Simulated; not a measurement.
# Quasi-harmonic thermodynamics of CaSe (Fm-3m), part 2 of 4

Wanted: α(T), C_P(T) and B(T) of CaSe in the quasi-harmonic approximation.

Measurements to reproduce:
- heat capacity C_P per formula unit 48.1 J/mol/K near room temperature (given in “High-Throughput Prediction of Finite-Temperature Properties using the Quasi-Harmonic Approximation”, 2016, arXiv:1603.06924)

DFT LDA, scalar-relativistic, plane waves, PAW (the session's first sound run).

So far. Step 2 (Probe on a coarse mesh): The start is under -3.1 GPa at this level and looks like an insulator or semiconductor on this mesh.

The database entry behind the starting cell differs from later determinations by our own check (0.1 to 0.3 % short, probably kX units), so it need not match the best structure at ambient conditions.

## 4. Tight relaxation

The thresholds are tightened for a last relaxation ahead of the phonons, and where mesh or smearing change with them the cell follows.

File input.yaml:

```yaml
crystal:
  lattice:
    - [0.0, 2.8956489102, 2.8956489102]
    - [2.8956489102, 0.0, 2.8956489102]
    - [2.8956489102, 2.8956489102, 0.0]
  atoms:
    - { symbol: Ca, position: [0.0, 0.0, 0.0] }
    - { symbol: Se, position: [0.5, 0.5, 0.5] }
kpoints:
  mp_grid: { grid: [8, 8, 8] }
hamiltonian:
  xc: lda
scf:
  occupations: { method: fixed }
output:
  forces: true
  stress: true
  eigenvalues: true
  write_density: true
  write_potential: true
  elf: true
  volumetric_format: npy
relax:
  adjacent_minimum: "off"
  f_tol: 0.001
  max_steps: 60
  cell: { stress_tol: 0.01 }
```

On the command line:

```console
$ dft run input.yaml --threads 4 --pin off --max-ram 16384MiB --backend cpu --events-out ev --progress --plain --runs-dir out
```

Numbers of over 12 decimals in the logs are rounded to 6 here.

Output:

```text
[...]
Crystal: 2 atoms, lattice volume = 48.559 Å³
Basis set: ecut = 420 eV, 941 PW (Γ)
Bands: 17, of which v1, the nominal top of the filled ones, is band 13 counted from 1 (12 counted from 0)
Symmetry: 48 space group operations
[...]
k-points: 29 of 512
[...]
SCF iter   1: F=—  HF=-7160.093317 eV  |F-HF|=—  |Δ(HF+E_count)|=         —  Δρ=4.88e-3  dr2=5.57e-3  ethr=1.77e-3  ⟨swp⟩=4.2  Hψ=2370  notcnv=0  defer=18
[...]
SCF iter   6: F=-7160.091855 eV  HF=-7160.091855 eV  |F-HF|=1.72e-9  |Δ(HF+E_count)|=   1.73e-9  Δρ=3.52e-6  dr2=3.52e-9  ethr=1.24e-10  ⟨swp⟩=7.4  Hψ=3552  notcnv=0
SCF 1 converged in 6 iterations: F = -7160.091855 eV  dr2 = 3.52e-9
[...]
relax step   1: F+E_penalty+E_count = -7160.09185451 eV  Δ(F+E_penalty+E_count) = +0.000e0 eV  max|allowed force component| = 4.930e-31 eV/Å  Δτ_max = 0.0000 Å  P = -0.007 GPa  Ω = 48.559 Å³  (6 SCF iters, dr2 threshold 1.00e-7 eV, accepted)
[...]
SCF iter   6: F=-7160.091855 eV  HF=-7160.091855 eV  |F-HF|=1.82e-12  |Δ(HF+E_count)|=  1.82e-12  Δρ=6.49e-9  dr2=2.25e-14  ethr=1.00e-12  ⟨swp⟩=4.0  Hψ=1669  notcnv=0
SCF 2 converged in 6 iterations: F = -7160.091855 eV  dr2 = 2.25e-14
relax step   2: F+E_penalty+E_count = -7160.09185451 eV  Δ(F+E_penalty+E_count) = -1.358e-9 eV  max|allowed force component| = 1.302e-30 eV/Å  Δτ_max = 0.0000 Å  P = -0.007 GPa  Ω = 48.559 Å³  stress off target by 6.78e-3 GPa  SCF on the basis re-selected at this cell (its energy is not comparable with the rows above)  (6 SCF iters)
basis re-selected at this cell: Δ(F+E_penalty+E_count) = -1.358e-9 eV, ΔP = -0.000 GPa vs the last step (what re-selecting the basis moved, of the pressure what is left beyond the Pulay correction that the steps carried, after the strain that the cell walked since its last selection, with what the two solves' SCF thresholds leave and, on support functions, any second-order correction that the steps lacked; it is no m [...]
SCF converged after 6 iterations
Free energy (F): -7160.091855 eV
[...]
Internal energy: -7160.091855 eV  (E = F + TS)
E sigma→0 (E₀):  -7160.091855 eV
Fermi energy:    7.567050 eV
[...]
--- Stress (GPa, compression-positive) ---
       -0.006785      -0.000000       0.000000
       -0.000000      -0.006785      -0.000000
        0.000000      -0.000000      -0.006785
  P = ⅓ Tr σ = -0.0068 GPa (-0.068 kbar)
--- Band table (eV; the first three rows and the last of 29) ---
  k-point 0: bands = [... 9 lower, -4.5289, 7.5671, 7.5671, 7.5671, 11.0083, 11.0904, 11.0904, 11.0904]
  k-point 1: bands = [... 9 lower, -4.4191, 6.7222, 7.2846, 7.2846, 11.0628, 11.3229, 11.3229, 11.9909]
  k-point 2: bands = [... 9 lower, -4.1400, 5.3779, 6.7584, 6.7584, 11.1725, 11.8860, 11.8860, 13.3284]
  k-point 28: bands = [... 9 lower, -3.7646, 5.4153, 5.4153, 5.7160, 11.8761, 11.8761, 12.8477, 13.4152]
--- Relaxed structure (1 steps of the walk, 1 accepted, 1 SCFs on fresh bases) ---
[...]
cell:  # Å, volume = 48.5588 Å³
    - [0.0, 2.8956489102, 2.8956489102]
    - [2.8956489102, 0.0, 2.8956489102]
    - [2.8956489102, 2.8956489102, 0.0]
  atoms:
    - { symbol: Ca, position: [0.0, 0.0, 0.0] }
    - { symbol: Se, position: [0.5, 0.5, 0.5] }
```

Run time: 0.87 s. Hardware: 4 threads of Intel Xeon Platinum 8375C at 2.90GHz (Ice Lake), shared host; peak memory 0.39 GiB.

Little changed from the start: no atom moved by 0.005 Å and no cell edge by 0.1 %.

Numbers from this step:

```
pressure : -0.006785 GPa
```

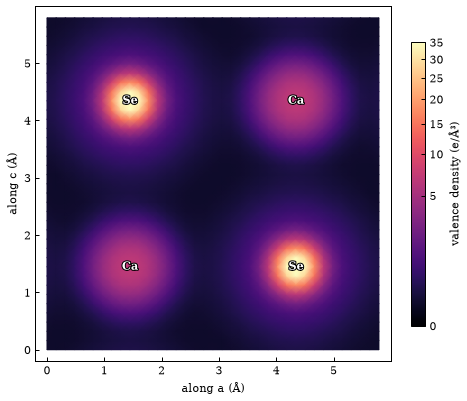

Valence density in the ac plane of the conventional cell at fractional y = 0.000, with atoms of Ca and Se within 0.2 Å of it. It is the smooth field of the valence electrons, not physical close to the nuclei. The map starts off the cell's origin, so that atoms lie inside it. The colour scale is stretched toward low values.

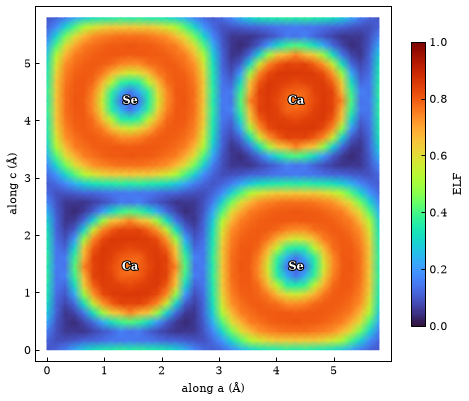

ELF in the ac plane of the conventional cell at fractional y = 0.000, with atoms of Ca and Se within 0.2 Å of it. It is the smooth field of the valence electrons, not physical close to the nuclei. The map starts off the cell's origin, so that atoms lie inside it.

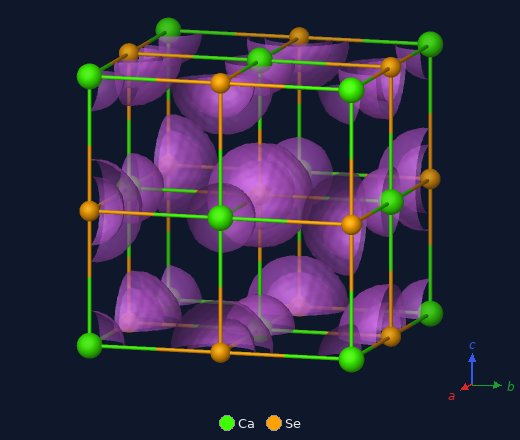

Surface of ELF = 0.78.

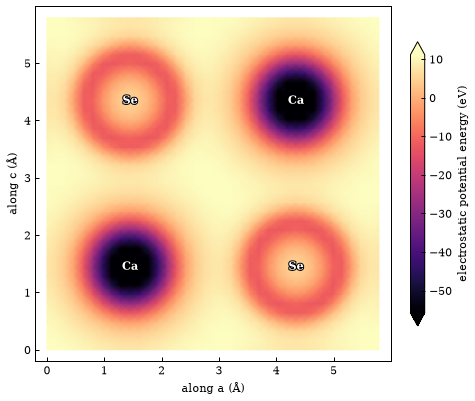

Electrostatic potential energy in the ac plane of the conventional cell at fractional y = 0.000, with atoms of Ca and Se within 0.2 Å of it. With pseudopotentials it is smooth inside the atoms' cores, unlike the true potential. The map starts off the cell's origin, so that atoms lie inside it.

The residual pressure is -0.0068 GPa, small enough for phonons.

## 5. Phonons on strained cells, functional LDA, q-mesh 2×2×2

The study relaxes the crystal at several strains, solves the phonons on some of them and minimises the free energy at each temperature (static energy, vibrations, the electrons in a metal, and PV under a set pressure); the q-mesh sets how far the force constants reach.

input.yaml, the sections that differ from step 4:

```yaml
output:
  eigenvalues: true
phonons:
  method: dfpt
  qmesh: [2, 2, 2]
  temperatures: { t_max: 800.0, t_step: 50 }
  thermal_expansion: {}
# crystal, kpoints, hamiltonian, scf: as in step 4
# relax: removed
```

Output:

```text
[...]
Crystal: 2 atoms, lattice volume = 48.559 Å³
Basis set: ecut = 487.2 eV, 1243 PW (Γ), exchange–correlation on 60×60×60 points (8 copies of the dense FFT grid, shifted against one another)
Bands: 17, of which v1, the nominal top of the filled ones, is band 13 counted from 1 (12 counted from 0)
Symmetry: 48 space group operations
[...]
k-points: 29 of 512
[...]
SCF iter   1: F=—  HF=-7160.094136 eV  |F-HF|=—  |Δ(HF+E_count)|=         —  Δρ=4.93e-3  dr2=5.64e-3  ethr=1.77e-3  ⟨swp⟩=4.1  Hψ=2380  notcnv=0  defer=20
[...]
SCF iter   8: F=-7160.092651 eV  HF=-7160.092651 eV  |F-HF|=9.09e-13  |Δ(HF+E_count)|=  1.00e-11  Δρ=6.03e-8  dr2=4.65e-13  ethr=1.00e-12  ⟨swp⟩=6.8  Hψ=2508  notcnv=0
SCF 1 converged in 8 iterations: F = -7160.092651 eV  dr2 = 4.65e-13
[...]
relax step   1: F+E_penalty+E_count = -7160.09265144 eV  Δ(F+E_penalty+E_count) = +0.000e0 eV  max|allowed force component| = 6.738e-31 eV/Å  Δτ_max = 0.0000 Å  (8 SCF iters, accepted)
SCF converged after 8 iterations
Free energy (F): -7160.092651 eV
[...]
Internal energy: -7160.092651 eV  (E = F + TS)
E sigma→0 (E₀):  -7160.092651 eV
Fermi energy:    7.566959 eV
[...]
--- Stress (GPa, compression-positive) ---
       -0.006970      -0.000000      -0.000000
        0.000000      -0.006970      -0.000000
       -0.000000      -0.000000      -0.006970
  P = ⅓ Tr σ = -0.0070 GPa (-0.070 kbar)
--- Band table (eV; the first three rows and the last of 29) ---
  k-point 0: bands = [... 9 lower, -4.5289, 7.5670, 7.5670, 7.5670, 11.0081, 11.0902, 11.0902, 11.0902]
  k-point 1: bands = [... 9 lower, -4.4191, 6.7221, 7.2845, 7.2845, 11.0626, 11.3228, 11.3228, 11.9908]
  k-point 2: bands = [... 9 lower, -4.1399, 5.3778, 6.7583, 6.7583, 11.1724, 11.8859, 11.8859, 13.3283]
  k-point 28: bands = [... 9 lower, -3.7646, 5.4153, 5.4153, 5.7159, 11.8760, 11.8760, 12.8476, 13.4150]
── thermal expansion: 3 new cells, 3 in all ──
thermal expansion: relaxation of cell 2
thermal expansion: relaxation of cell 3
── thermal expansion: 2 new cells, 5 in all ──
thermal expansion: relaxation of cell 4
thermal expansion: lower-state search of cell 4
thermal expansion: phonons of cell 4
thermal expansion: relaxation of cell 5
thermal expansion: phonons of cell 5
── thermal expansion: 5 new cells, 10 in all ──
thermal expansion: relaxation of cell 6
thermal expansion: relaxation of cell 7
thermal expansion: relaxation of cell 8
thermal expansion: relaxation of cell 9
thermal expansion: relaxation of cell 10
thermal expansion: phonons of cell 6
thermal expansion: phonons of cell 7
WARN: thermal expansion: narrow_supercell: the supercell is narrow for a crystal that has a band gap and may be polar, so the expansion can be far off: type phonons.supercell or phonons.qmesh [3, 3, 3] or more in a new run
--- Relaxed structure (1 steps of the walk, 1 accepted, 0 SCFs on fresh bases) ---
  F+E_penalty+E_count = -7160.09265144 eV   max|allowed force component| = 6.738e-31 eV/Å
  atoms:
    - { symbol: Ca, position: [0.0, 0.0, 0.0] }
    - { symbol: Se, position: [0.5, 0.5, 0.5] }
--- Thermal expansion: 10 cells in 3 rounds, 0 GPa ---
  no lower state was reached at cell 4
  without vibrations: a 4.09490, b 4.09490, c 4.09490 Å, V 48.5529 Å³, B 57.28 GPa
  at 0 K: a 4.10215, b 4.10215, c 4.10215 Å, V 48.8114 Å³, B 56.47 GPa
  zero-point expansion: a +0.177, b +0.177, c +0.177, V +0.532 %
      T/K        a/Å        b/Å        c/Å       V/Å³ | expansion of a, b, c, V (1e-6/K)   | that of V in the mean from 25 °C | C_P, C_V (J/mol K of the cell) | B_T, B_S (GPa)
     0.00    4.10215    4.10215    4.10215    48.8114 |    0.00    0.00    0.00    0.00 |   29.22 |     0.000     0.000 |    56.47    56.47
   100.00    4.10369    4.10369    4.10369    48.8663 |    9.21    9.21    9.21   27.63 |   38.34 |    33.337    33.211 |    56.02    56.24
   200.00    4.10850    4.10850    4.10850    49.0382 |   13.25   13.25   13.25   39.76 |   41.82 |    45.163    44.650 |    54.96    55.60
   298.15    4.11414    4.11414    4.11414    49.2403 |   14.52   14.52   14.52   43.57 |       - |    48.345    47.441 |    53.84    54.87
   350.00    4.11728    4.11728    4.11728    49.3533 |   14.94   14.94   14.94   44.81 |   44.26 |    49.216    48.104 |    53.24    54.47
   450.00    4.12357    4.12357    4.12357    49.5798 |   15.56   15.56   15.56   46.69 |   45.40 |    50.335    48.810 |    52.05    53.67
   550.00    4.13011    4.13011    4.13011    49.8159 |   16.10   16.10   16.10   48.31 |   46.42 |    51.129    49.172 |    50.83    52.85
   650.00    4.13687    4.13687    4.13687    50.0611 |   16.63   16.63   16.63   49.89 |   47.38 |    51.798    49.380 |    49.58    52.01
   750.00    4.14387    4.14387    4.14387    50.3155 |   17.16   17.16   17.16   51.49 |   48.32 |    52.422    49.511 |    48.30    51.14
   800.00    4.14745    4.14745    4.14745    50.4463 |   17.44   17.44   17.44   52.33 |   48.80 |    52.729    49.558 |    47.65    50.70
  the static fit leaves 0.001 meV an atom of the energies and, of the stresses, 0.000 GPa of each cell's largest along a strain (root mean squares over the cells), whose Pulay part it has at -0.008 GPa
  vibrations' free energy: its fit passes through its cells
  the electrons' free energy at temperature is not in it: every band gap is over 0.83 eV
  free energies summed between the sampled wave vectors
  estimated error of the fitted expansion in any direction: up to 0.033e-6/K, at 700 K, with few degrees of freedom (an estimate, not a bound: it was exceeded on models of known expansion)
  by sums over the sampled wave vectors an expansion of the volume parts by up to 1.84e-6/K
  by a static energy of one degree less an expansion of the volume parts by up to 0.06e-6/K
  the FFT grids of the static calculations differ: 30 × 30 × 30, 32 × 32 × 32
  band gaps on the cells' k-points are 1.628 to 1.907 eV
  narrow_supercell: the supercell is narrow for a crystal that has a band gap and may be polar, so the expansion can be far off: type phonons.supercell or phonons.qmesh [3, 3, 3] or more in a new run
```

Run time: 89 s. Hardware: 4 threads; peak memory 0.78 GiB; 5.3 min of CPU time.

This step gave:

```
pressure                                         : -0.006970 GPa
volume expansion coefficient at 298 K            : 43.57 1e-6/K
C_P at 298 K                                     : 24.17 J/mol-atom/K
entropy at 298 K                                 : 34.51 J/mol-atom/K
isothermal bulk modulus at 298 K                 : 53.84 GPa
Grüneisen parameter at 298 K                     : 1.466
volume at 298 K                                  : 24.62 Å³/atom
principal linear expansion coefficients at 298 K : 14.52, 14.52, 14.52 1e-6/K
```

Strained cells of the study; zero-point energy where phonons were solved; the pressures are stresses at a fixed cutoff and can carry an offset from the finite basis. Expansion cells, by row:

```csv
cell,|a| (Å),|b| (Å),|c| (Å),V (Å³/atom),E - E_lowest (meV/atom),"pressure, compression positive (GPa)",gap (eV),zero-point energy (meV/atom)
1,4.095,4.095,4.095,24.28,0,-0.015,1.715,-
2,4.128,4.128,4.128,24.87,2.461,-1.317,1.78,-
3,4.063,4.063,4.063,23.71,2.496,1.423,1.646,-
4,4.095,4.095,4.095,24.28,0,-0.019,1.715,29.26
5,4.116,4.116,4.116,24.65,0.986,-0.849,1.757,28.57
6,4.142,4.142,4.142,25.12,4.938,-1.83,1.807,27.71
7,4.165,4.165,4.165,25.55,10.93,-2.64,1.85,26.95
8,4.055,4.055,4.055,23.57,3.915,1.803,1.628,-
9,4.075,4.075,4.075,23.92,0.954,0.864,1.673,-
10,4.199,4.199,4.199,26.17,23.15,-3.684,1.907,-
```

Quasi-harmonic; a, b, c are the run's own cell vectors. Expansion, by row:

```csv
T (K),a (Å),b (Å),c (Å),alpha (deg),beta (deg),gamma (deg),cell volume (Å³/cell),alpha_a (1e-6/K),alpha_b (1e-6/K),alpha_c (1e-6/K),alpha_V (1e-6/K),C_P (J/mol-atom/K),C_V (J/mol-atom/K),S (J/mol-atom/K),B_T (GPa),B_S (GPa),Grueneisen,extrapolation,fit error (1e-6/K)
0,4.102,4.102,4.102,60,60,60,48.81,0,0,0,0,0,0,0,56.47,56.47,-,0,0
50,4.102,4.102,4.102,60,60,60,48.82,3.35,3.35,3.35,10.05,7.219,7.215,2.952,56.41,56.44,1.155,0,0
100,4.104,4.104,4.104,60,60,60,48.87,9.21,9.21,9.21,27.63,16.67,16.61,11.26,56.02,56.24,1.372,0,0
150,4.106,4.106,4.106,60,60,60,48.95,11.93,11.93,11.93,35.8,20.72,20.56,18.9,55.51,55.94,1.424,0,0
200,4.109,4.109,4.109,60,60,60,49.04,13.25,13.25,13.25,39.76,22.58,22.32,25.15,54.96,55.6,1.446,0,0.01
250,4.111,4.111,4.111,60,60,60,49.14,14.02,14.02,14.02,42.06,23.58,23.22,30.3,54.4,55.23,1.458,0,0.01
298.1,4.114,4.114,4.114,60,60,60,49.24,14.52,14.52,14.52,43.57,24.17,23.72,34.51,53.84,54.87,1.466,0,0.01
300,4.114,4.114,4.114,60,60,60,49.24,14.54,14.54,14.54,43.62,24.19,23.73,34.66,53.82,54.86,1.467,0,0.01
350,4.117,4.117,4.117,60,60,60,49.35,14.94,14.94,14.94,44.81,24.61,24.05,38.42,53.24,54.47,1.474,0,0.01
400,4.12,4.12,4.12,60,60,60,49.47,15.27,15.27,15.27,45.8,24.92,24.26,41.73,52.65,54.07,1.48,0,0.01
450,4.124,4.124,4.124,60,60,60,49.58,15.56,15.56,15.56,46.69,25.17,24.41,44.68,52.05,53.67,1.486,0,0.01
500,4.127,4.127,4.127,60,60,60,49.7,15.84,15.84,15.84,47.52,25.38,24.51,47.34,51.44,53.27,1.492,0,0.01
550,4.13,4.13,4.13,60,60,60,49.82,16.1,16.1,16.1,48.31,25.57,24.59,49.77,50.83,52.85,1.498,0,0.02
600,4.133,4.133,4.133,60,60,60,49.94,16.37,16.37,16.37,49.1,25.74,24.64,52,50.21,52.43,1.504,0,0.03
650,4.137,4.137,4.137,60,60,60,50.06,16.63,16.63,16.63,49.89,25.9,24.69,54.07,49.58,52.01,1.51,0,0.03
700,4.14,4.14,4.14,60,60,60,50.19,16.89,16.89,16.89,50.68,26.06,24.73,55.99,48.95,51.58,1.516,0,0.03
750,4.144,4.144,4.144,60,60,60,50.32,17.16,17.16,17.16,51.49,26.21,24.75,57.8,48.3,51.14,1.522,0,0.03
800,4.147,4.147,4.147,60,60,60,50.45,17.44,17.44,17.44,52.33,26.36,24.78,59.49,47.65,50.7,1.529,0,0.03
```

The expansion coefficient by temperature; values in 1e-6/K:

```csv
temperature (K),volume,principal 1
0,0,0
50,10.1,3.35
100,27.6,9.21
150,35.8,11.9
200,39.8,13.2
250,42.1,14.0
298,43.6,14.5
300,43.6,14.5
350,44.8,14.9
400,45.8,15.3
450,46.7,15.6
500,47.5,15.8
550,48.3,16.1
600,49.1,16.4
650,49.9,16.6
700,50.7,16.9
750,51.5,17.2
800,52.3,17.4
```

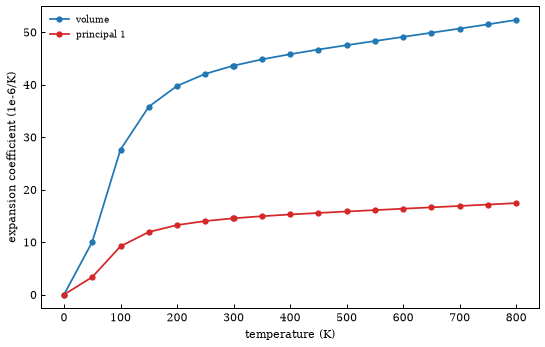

Expansion coefficient against temperature.

At 298 K the volume expansion is 43.6 × 10⁻⁶/K and B_T is 53.8 GPa. The log warns that this q-mesh is too narrow, so the figure can be far off. The program raised the cutoff to 487.2 eV by itself: with no cutoff typed, the study takes about 1.16 times the default for its relaxations and scales it with the volume for the phonons.

(Part 2 of 4 ends here.)

[Logs are printed without paths, hosts, clocks, repeated set-up lines and the standing remarks that a program may print on its own settings, such as how far it seeks lower states.]

[Hosts, paths, dates, database ids (printed as entryN), source tags and the programs' standing remarks are cut or masked in the printed files.]

[A step with changed settings may run another functional than the one named; its input shows which.]
